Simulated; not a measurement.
# Geometry relaxation, with input and output: Si8BrO16 (part 2 of 4)

The same run, continued: Si8BrO16 (slab, 25 atoms in the cell); DFT LDA, scalar-relativistic, plane waves, PAW, PAW set soft_1, spin-polarised; cutoff 420 eV, 2×3×1 k-mesh, Fermi–Dirac smearing of 0.02 eV, collinear spins. The structure derives from an entry of the Crystallography Open Database. The input holds or restrains some coordinates. It belongs to a series of runs on one base structure; here: end point B relaxed.

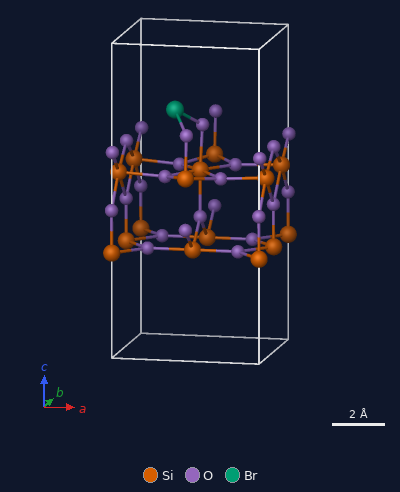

The geometry at step 12 of the log (ball-and-stick view of the cell of the calculation, with the vacuum cut short, seen slightly off an axis).

## The program's output, continued
```
relax step   8: F+E_penalty+E_count = -16457.56598853 eV  Δ(F+E_penalty+E_count) = -4.231e-1 eV  max|allowed force component| = 1.122e0 eV/Å  Δτ_max = 0.1962 Å  (27 SCF iters, dr2 threshold 1.00e-4 eV, accepted)
preconditioner: auto → Resta (q_TF=auto, 2.152 Å⁻¹)  ε∞=2.4  [insulator: Δε(μ)=0.184 eV  Ē_g=15.165 eV  σ=0.020 eV  W_gap=0.98  n_scr=94 (ndim 8)  ℏωp=18.2 eV  f_vac=0.543  D(μ)=0.20/eV (n_scr^D=0)  ε∞_Penn≈2.4  vacuum switching on, ρ_ref=1.7e-2 e/Å³]
spin=Collinear: Resta preconditioning applied to the charge; magnetization (m = ρ↑ − ρ↓) channel mixes plain (no charge-response kernel on spin).
The SCF converged. Along the directions that its mixing steps explored, a Ritz value of the dielectric operator 1 − χ₀K read negative at each of the last 4 readings (its real part and the size of its imaginary part sum to between -0.50 and -0.37).
relax step   9: F+E_penalty+E_count = -16457.99368402 eV  Δ(F+E_penalty+E_count) = -4.277e-1 eV  max|allowed force component| = 1.343e0 eV/Å  Δτ_max = 0.1936 Å  (20 SCF iters, dr2 threshold 1.00e-4 eV, accepted)
preconditioner: auto → Resta (q_TF=auto, 2.152 Å⁻¹)  ε∞=2.4  [insulator: Δε(μ)=0.236 eV  Ē_g=15.342 eV  σ=0.020 eV  W_gap=0.99  n_scr=94 (ndim 8)  ℏωp=18.2 eV  f_vac=0.546  D(μ)=0.11/eV (n_scr^D=0)  ε∞_Penn≈2.4  vacuum switching on, ρ_ref=1.7e-2 e/Å³]
spin=Collinear: Resta preconditioning applied to the charge; magnetization (m = ρ↑ − ρ↓) channel mixes plain (no charge-response kernel on spin).
WARN: the starting moments were not kept: the SCF closed with an absolute magnetisation of 4.1e-5 μB, where they sum to 1 μB in size (1 site). That is at most 0.1 of that sum. Measured as dr2_m measures the in/out step, that magnetisation stands 2.1e-10 eV from none, at or under the dr2_threshold of 1.0e-7 eV: it is no larger than a step whose dr2_m would equal this threshold. The system may hold no moment; this SCF shows only that its start led to no more than that. This SCF took its magnetisation from the state that an earlier stage of the run handed on, and the starting moments (crystal.atoms[].spin, magnetization.per_species, magnetization.initial_magnetization, or on a non-collinear deck that types none of these the spinor_matrix: blocks that start its atoms; where the total moment is fixed, keep their sum and leave initial_magnetization as it is) reach it only through that state. Under a hybrid functional, moments that its semilocal warm-up loses can be held through it (magnetization.spin_locking: {lock_spins: true, release_at_the_exchange_loop: true}, refused in a deck that types no crystal.atoms[].spin or magnetization.per_species, and beside md: or magnetic_configurations:, beside output.atomic_orbital_hamiltonian at one k-point under exchange of full range, and beside output.current_voltage). To try another start, change the starting moments or, where the run itself opened from a saved state (the deck's checkpoint.read, a session's seed or a resume), run it without that state.
  greatest PAW one-centre occupation: 0.917 electrons in one spin orbital (limit 2), on the Br atom at site 24 (counted from 0), in its partial waves of l = 0
relax step  10: F+E_penalty+E_count = -16458.32980483 eV  Δ(F+E_penalty+E_count) = -3.361e-1 eV  max|allowed force component| = 1.918e0 eV/Å  Δτ_max = 0.1951 Å  (14 SCF iters, accepted)
preconditioner: auto → Resta (q_TF=auto, 2.152 Å⁻¹)  ε∞=2.4  [insulator: Δε(μ)=0.487 eV  Ē_g=15.341 eV  σ=0.020 eV  W_gap=0.53  n_scr=94 (ndim 8)  ℏωp=18.2 eV  f_vac=0.547  D(μ)=9.14/eV (n_scr^D=48)  ε∞_Penn≈2.4  vacuum switching on, ρ_ref=1.7e-2 e/Å³]
spin=Collinear: Resta preconditioning applied to the charge; magnetization (m = ρ↑ − ρ↓) channel mixes plain (no charge-response kernel on spin).
the starting moments were not kept: the SCF closed with an absolute magnetisation of 1.2e-4 μB, where they sum to 1 μB in size (1 site). That is at most 0.1 of that sum. Measured as dr2_m measures the in/out step, that magnetisation stands 1.0e-9 eV from none, at or under the dr2_threshold of 1.0e-7 eV: it is no larger than a step whose dr2_m would equal this threshold.
The SCF converged. Along the directions that its mixing steps explored, a Ritz value of the dielectric operator 1 − χ₀K read negative at each of the last 4 readings (its real part and the size of its imaginary part sum to between -0.73 and -0.52).
  greatest PAW one-centre occupation: 0.916 electrons in one spin orbital (limit 2), on the Br atom at site 24 (counted from 0), in its partial waves of l = 0
relax step  11: F+E_penalty+E_count = -16458.34373966 eV  Δ(F+E_penalty+E_count) = -1.393e-2 eV  max|allowed force component| = 2.058e0 eV/Å  Δτ_max = 0.2000 Å  (32 SCF iters, accepted)
preconditioner: auto → Resta (q_TF=auto, 2.152 Å⁻¹)  ε∞=2.4  [insulator: Δε(μ)=0.119 eV  Ē_g=15.298 eV  σ=0.020 eV  W_gap=0.90  n_scr=94 (ndim 8)  ℏωp=18.2 eV  f_vac=0.548  D(μ)=2.18/eV (n_scr^D=4)  ε∞_Penn≈2.4  vacuum switching on, ρ_ref=1.7e-2 e/Å³]
spin=Collinear: Resta preconditioning applied to the charge; magnetization (m = ρ↑ − ρ↓) channel mixes plain (no charge-response kernel on spin).
the starting moments were not kept: the SCF closed with an absolute magnetisation of 9.0e-5 μB, where they sum to 1 μB in size (1 site). That is at most 0.1 of that sum. Measured as dr2_m measures the in/out step, that magnetisation stands 5.6e-10 eV from none, at or under the dr2_threshold of 1.0e-7 eV: it is no larger than a step whose dr2_m would equal this threshold.
relax step  12: F+E_penalty+E_count = -16458.51682683 eV  Δ(F+E_penalty+E_count) = -1.731e-1 eV  max|allowed force component| = 1.003e0 eV/Å  Δτ_max = 0.0928 Å  (18 SCF iters, accepted)
preconditioner: auto → Resta (q_TF=auto, 2.152 Å⁻¹)  ε∞=2.4  [insulator: Δε(μ)=0.049 eV  Ē_g=15.314 eV  σ=0.020 eV  W_gap=0.53  n_scr=94 (ndim 8)  ℏωp=18.2 eV  f_vac=0.547  D(μ)=8.04/eV (n_scr^D=40)  ε∞_Penn≈2.4  vacuum switching on, ρ_ref=1.7e-2 e/Å³]
spin=Collinear: Resta preconditioning applied to the charge; magnetization (m = ρ↑ − ρ↓) channel mixes plain (no charge-response kernel on spin).
the starting moments were not kept: the SCF closed with an absolute magnetisation of 7.2e-5 μB, where they sum to 1 μB in size (1 site). That is at most 0.1 of that sum. Measured as dr2_m measures the in/out step, that magnetisation stands 4.0e-10 eV from none, at or under the dr2_threshold of 1.0e-7 eV: it is no larger than a step whose dr2_m would equal this threshold.
relax step  13: F+E_penalty+E_count = -16458.57881025 eV  Δ(F+E_penalty+E_count) = -6.198e-2 eV  max|allowed force component| = 3.428e-1 eV/Å  Δτ_max = 0.0626 Å  (11 SCF iters, accepted)
preconditioner: auto → LDOS  [metal: Δε(μ)=0.041 eV  Ē_g=15.383 eV  σ=0.020 eV  W_gap=0.45  n_scr=94 (ndim 8)  ℏωp=18.2 eV  f_vac=0.550  D(μ)=8.87/eV (n_scr^D=48)]
spin=Collinear: LDOS preconditioning applied to the charge; magnetization (m = ρ↑ − ρ↓) channel mixes plain (no charge-response kernel on spin).
the starting moments were not kept: the SCF closed with an absolute magnetisation of 1.2e-4 μB, where they sum to 1 μB in size (1 site). That is at most 0.1 of that sum. Measured as dr2_m measures the in/out step, that magnetisation stands 9.4e-10 eV from none, at or under the dr2_threshold of 1.0e-7 eV: it is no larger than a step whose dr2_m would equal this threshold.
The SCF converged. Along the directions that its mixing steps explored, a Ritz value of the dielectric operator 1 − χ₀K read negative at each of the last 4 readings (its real part and the size of its imaginary part sum to between -0.51 and -0.47).
relax step  14: F+E_penalty+E_count = -16458.57232280 eV  Δ(F+E_penalty+E_count) = +6.487e-3 eV  max|allowed force component| = 4.925e-1 eV/Å  Δτ_max = 0.1113 Å  (25 SCF iters, rejected (line search))
preconditioner: auto → Resta (q_TF=auto, 2.152 Å⁻¹)  ε∞=2.4  [insulator: Δε(μ)=0.048 eV  Ē_g=15.319 eV  σ=0.020 eV  W_gap=0.52  n_scr=94 (ndim 8)  ℏωp=18.2 eV  f_vac=0.547  D(μ)=8.12/eV (n_scr^D=40)  ε∞_Penn≈2.4  vacuum switching on, ρ_ref=1.7e-2 e/Å³]
spin=Collinear: Resta preconditioning applied to the charge; magnetization (m = ρ↑ − ρ↓) channel mixes plain (no charge-response kernel on spin).
the starting moments were not kept: the SCF closed with an absolute magnetisation of 5.0e-5 μB, where they sum to 1 μB in size (1 site). That is at most 0.1 of that sum. Measured as dr2_m measures the in/out step, that magnetisation stands 1.9e-10 eV from none, at or under the dr2_threshold of 1.0e-7 eV: it is no larger than a step whose dr2_m would equal this threshold.
The SCF converged. Along the directions that its mixing steps explored, a Ritz value of the dielectric operator 1 − χ₀K read negative at each of the last 4 readings (its real part and the size of its imaginary part sum to between -0.52 and -0.52).
relax step  15: F+E_penalty+E_count = -16458.60368114 eV  Δ(F+E_penalty+E_count) = -2.487e-2 eV  max|allowed force component| = 1.055e-1 eV/Å  Δτ_max = 0.0556 Å  (20 SCF iters, accepted)
preconditioner: auto → Resta (q_TF=auto, 2.152 Å⁻¹)  ε∞=2.4  [insulator: Δε(μ)=0.049 eV  Ē_g=15.325 eV  σ=0.020 eV  W_gap=0.53  n_scr=94 (ndim 8)  ℏωp=18.2 eV  f_vac=0.548  D(μ)=8.00/eV (n_scr^D=40)  ε∞_Penn≈2.4  vacuum switching on, ρ_ref=1.7e-2 e/Å³]
spin=Collinear: Resta preconditioning applied to the charge; magnetization (m = ρ↑ − ρ↓) channel mixes plain (no charge-response kernel on spin).
the starting moments were not kept: the SCF closed with an absolute magnetisation of 1.5e-4 μB, where they sum to 1 μB in size (1 site). That is at most 0.1 of that sum. Measured as dr2_m measures the in/out step, that magnetisation stands 1.7e-9 eV from none, at or under the dr2_threshold of 1.0e-7 eV: it is no larger than a step whose dr2_m would equal this threshold.
relax step  16: F+E_penalty+E_count = -16458.60771423 eV  Δ(F+E_penalty+E_count) = -4.033e-3 eV  max|allowed force component| = 2.970e-2 eV/Å  Δτ_max = 0.0271 Å  (10 SCF iters, accepted)
```

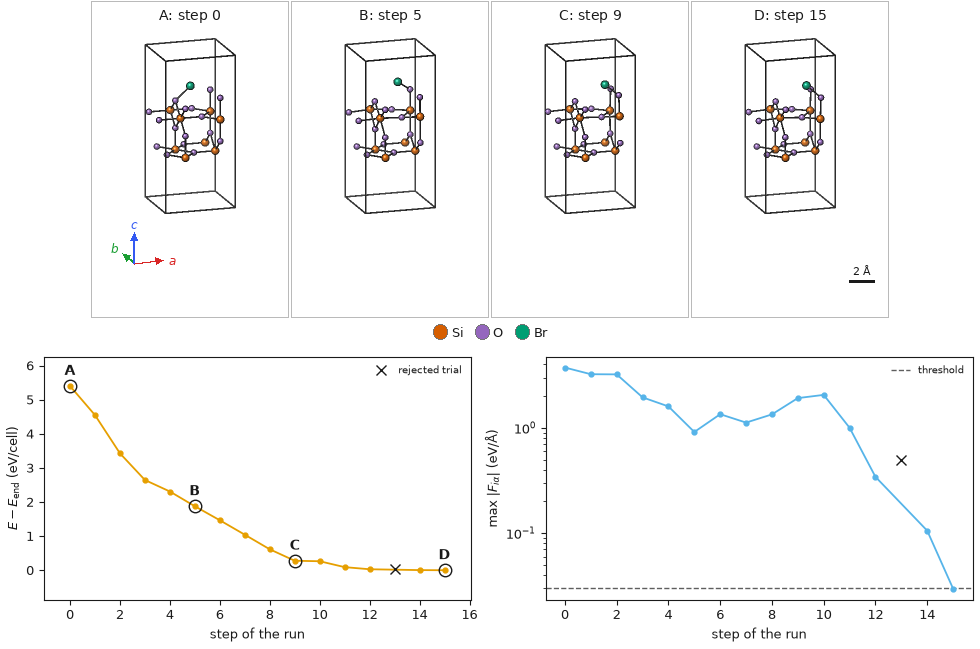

Frames of the restrained relaxation (ball-and-stick view of the cell of the calculation, with the vacuum cut short (origin shifted), seen slightly off an axis) above the curves, on which the letters mark them (the first geometry is step 0 here and step 1 in the log).

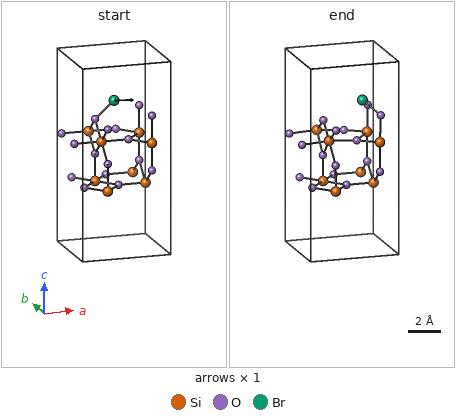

Before (left) and after (right) the restrained relaxation, at one scale (ball-and-stick view of the cell of the calculation, with the vacuum cut short (origin shifted), seen slightly off an axis). The black arrows give the displacements, at true length. After 15 geometry steps the energy has fallen by 5.401 eV per cell of the calculation. The largest force component left free by the constraints goes from 3.7 to 0.03 eV/Å. The line search rejected the trial step at point 13 (counted from 0) and went back. Br25 moves most: 1.30 Å. Largest moves by element: Br 1.30 Å, O 0.10 Å, Si 0.08 Å. The lattice vectors keep their values. Distances before and after: O23–Br25 1.915 → 2.967 Å, O9–Br25 2.748 → 1.735 Å, O21–Br25 2.275 → 1.735 Å, O17–Si19 1.813 → 1.949 Å. New near contacts form: O9–Br25 (2.75 → 1.74 Å). Near contacts open: O23–Br25 (1.91 → 2.97 Å). Among the angles that change: O10–Si7–O24 180.0° → 171.5°, O10–Si19–O24 180.0° → 171.6°, Si8–O15–Si20 98.8° → 91.3°. (Atoms are counted from 1 in the order of the input.)

```
Magnetization: -0.0001 μB (67.5000 up, 67.5000 down)
Absolute magnetization: 0.0002 μB (∫|ρ↑−ρ↓|, with the PAW one-centre terms)
Spin contamination: 0.0000 ħ² per cell (⟨S²⟩ above its minimum at these occupations)
Per-site moments (μB) at R_I (Å): [(2.7234532987187507e-6, 0.7074153649053845), (-6.344132843268805e-6, 0.7040541449476728), (3.838947742202576e-7, 0.7074153649053845), (-2.3198223620083045e-6, 0.7245290070395187), (-3.5984363190344965e-6, 0.7023652018694847), (-2.2689394626764255e-6, 0.7245289753104529), (-2.3189877162839995e-7, 0.7178170953672618), (8.86373085292968e-10, 0.6896919023279396), (6.658173987258249e-8, 0.7157047073969744), (-1.9848107966070212e-7, 0.7236085810076914), (-5.2060618887296396e-8, 0.6875646581210262), (-1.8349956912951935e-7, 0.7224270352801435), (2.7289178261402465e-6, 0.7073665558930124), (-6.351274708525692e-6, 0.7023652018694847), (3.7624451836499366e-7, 0.7073665558930124), (-2.342096679864276e-6, 0.7245290070395187), (-3.5979721509713317e-6, 0.7025670725812028), (-2.3747876758388696e-6, 0.7245289753104528), (-2.56584364155833e-7, 0.717934272381112), (2.7093514037592877e-9, 0.6875578221353181), (2.637327175760732e-7, 0.7156538558170961), (-1.237174463449142e-7, 0.7178170953672618), (3.07248991026242e-8, 0.6875578221353181), (-2.261572109747363e-7, 0.720230589889765), (-6.796776236343603e-8, 0.7156538558170961)]
Free energy (F): -16458.607714 eV
Harris-Foulkes:  -16458.607714 eV  (|F-HF|=9.46e-11)
Internal energy: -16458.597830 eV  (E = F + TS)
E sigma→0 (E₀):  -16458.602772 eV
Entropy (-TS):   -0.009884 eV (-0.395 meV/atom)
Fermi energy:    1.433788 eV
--- Per-component energies (eV) ---
  E_band       = -1117.739268
  E_kinetic    = 3236.375064
  E_local      = -69885.777864  (includes V_loc(G=0)·N_el)
  E_nonlocal   = 1099.418113
  E_hartree    = 33572.496522
  E_xc         = -1783.645265
  E_vxc        = -1963.206442  (∫ρ·V_xc dr)
  E_paw        = -8546.769150  (= ΣΔE_a)
  E_vpaw       = -749.553381  (= ΣTr[D̂ρ^β])
  E_aug_tail   = 0.013031  (compensation charges beyond the density's cutoff)
  E_ewald      = 25846.859817
[...]
  E_core_change = 2.431901  (= ΣΔE_core)
  E_smearing   = -0.009884  (= −TS)
  E_closure    = 0.000000  (closes the sum)
  Σ components = -16458.607714   (vs F -16458.607714, Δ=0.00e0)
--- Forces (eV/Å), atoms counted from 1 ---
  atom   1  Si    -0.04986252    -0.02313949     5.51557035
  atom   2  Si     0.04826698     0.00343644    -0.22373392
  atom   3  O     -0.00058439    -0.00155079    -0.01180372
  atom   4  O     -1.22241943    -0.00065228    -2.56799341
  atom   5  O     -0.00045597     0.00397044    -0.00031907
  atom   6  O      1.25442643     0.00061428    -2.66393150
  atom   7  Si    -0.00749256    -0.00278161     0.00275939
  atom   8  Si     0.01506350     0.00014253     0.02584434
  atom   9  O      0.00605906     0.02354823    -0.00712891
  atom  10  O     -0.01045971     0.00004602    -0.00143889
  atom  11  O     -0.00123359    -0.00919257    -0.01103835
  atom  12  O      0.01806514     0.00457988     0.00505802
  atom  13  Si    -0.04939337     0.02333575     5.51395779
  atom  14  Si     0.01410548    -0.00603526    -0.30008271
  atom  15  O     -0.00471753     0.00021918    -0.00917111
  atom  16  O     -1.23812563     0.00073651    -2.59683036
  atom  17  O     -0.00014982     0.00041719    -0.00417342
  atom  18  O      1.24389019    -0.00055859    -2.67356523
  atom  19  Si    -0.00573519     0.00495044     0.00461160
  atom  20  Si    -0.01914752    -0.00138140     0.02970240
  atom  21  O      0.00397213    -0.02563939    -0.00593667
  atom  22  O      0.00044495    -0.00057291    -0.01159065
  atom  23  O      0.00028648     0.00834058    -0.00952206
  atom  24  O      0.00843215    -0.00116952     0.00348318
  atom  25  Br    -0.00320224    -0.00166677    -0.00264761
  max |Σ_I F_I| component: 7.95e-5 eV/Å
```

The LDA relaxation behind this (25 atoms in its input) took 5.2 min on 4 threads of Arm Neoverse V1, with a peak memory of 1.2 GiB. Command: `dft run input.yaml --threads 4 --pin off --max-ram 10240MiB --backend cpu --events-out ev --progress --plain --runs-dir out`. The host was shared, and the program was a development build.
